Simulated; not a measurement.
# As (R-3m, 2 atoms in the cell): free strain along b against strain, fitted and tested on a withheld row

The database entry behind the starting cell differs from later determinations by our own check (old inner coordinate), so it need not match the best structure at ambient conditions.

System: As (R-3m, 2 atoms in the cell), 2 As in the cell. From the study “As (R-3m, 2 atoms in the cell): modes against uniaxial strain along c”.

Method: DFT LDA, scalar-relativistic, plane waves, PAW; PAW set soft_1. Settings shared by all rows: cutoff 420 eV, 15×15×15 k-mesh. The PAW files were made for PBE; the program adapts parts of them to the functional of the run, but their partial waves stay those of PBE, an approximation that was not tested in this session. Only the zone centre was solved, so an instability at another wavevector cannot show here.

Stress is positive in compression; energies are extrapolated to zero smearing, and E0 is that at rest; the edges not held and the atoms are relaxed in each cell; all runs use 15×15×15 k points and Methfessel-Paxton smearing of 0.2 eV.

Computed values, one withheld:

| strain (%) | free strain along b (%) |
| --- | --- |
| -4 | 0.686 |
| -3 | 0.497 |
| -2 | 0.325 |
| -1 | 0.157 |
| 0 | 0.000 |
| 1 | -0.156 |
| 2 | ? |
| 3 | -0.459 |
| 4 | -0.618 |

Q: Fit the rows given and predict the free strain along b at strain = 2 %.

**Law.** A free edge answers a strain in proportion at first, so a cubic holds the ratio and its change. In symbols, y = c0 + c1 x + c2 x² + c3 x³, both in %, with free strain along b in %.

**Fit.** Least squares on 8 rows gives c0 = -5.9792e-4, c1 = -0.15573, c2 = 0.0021738 and c3 = -4.4750e-4.

| strain (%) | computed | fit | computed − fit |
| --- | --- | --- | --- |
| -4 | 0.686 | 0.6857 | 0.0003 |
| -3 | 0.497 | 0.4982 | -0.0012 |
| -2 | 0.325 | 0.3231 | 0.0019 |
| -1 | 0.157 | 0.1578 | -0.0008 |
| 0 | 0.000 | -0.0006 | 0.0006 |
| 1 | -0.156 | -0.1546 | -0.0014 |
| 3 | -0.459 | -0.4603 | 0.0013 |
| 4 | -0.618 | -0.6174 | -0.0006 |

At zero strain the ratio is −c1 = 0.156, the Poisson ratio for this pair of directions.

**Prediction.** At strain = 2 % the law predicts -0.3069 %. The computed value is -0.307 %, within one unit of its last digit of the prediction. The row lies between fitted rows, so this is an interpolation. The miss is of the size of the rounding of the printed values.

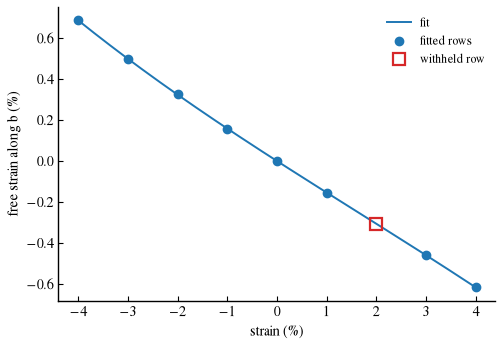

The rows, the fitted law and the withheld row.

Measured cost of this study's runs, whether or not they are used above (LDA, As, 2 atoms, k-mesh 15×15×15, cutoff 420 eV), all on 4 threads of Arm Neoverse V1, shared host:

| run | runs | wall time |
| --- | --- | --- |
| cell relaxation | 10 | 16 to 60 s each |
| DFPT phonons | 9 | 55 to 62 s each |

[Hosts, paths, dates, database ids (printed as entryN), source tags and the programs' standing remarks are cut or masked in the printed files.]
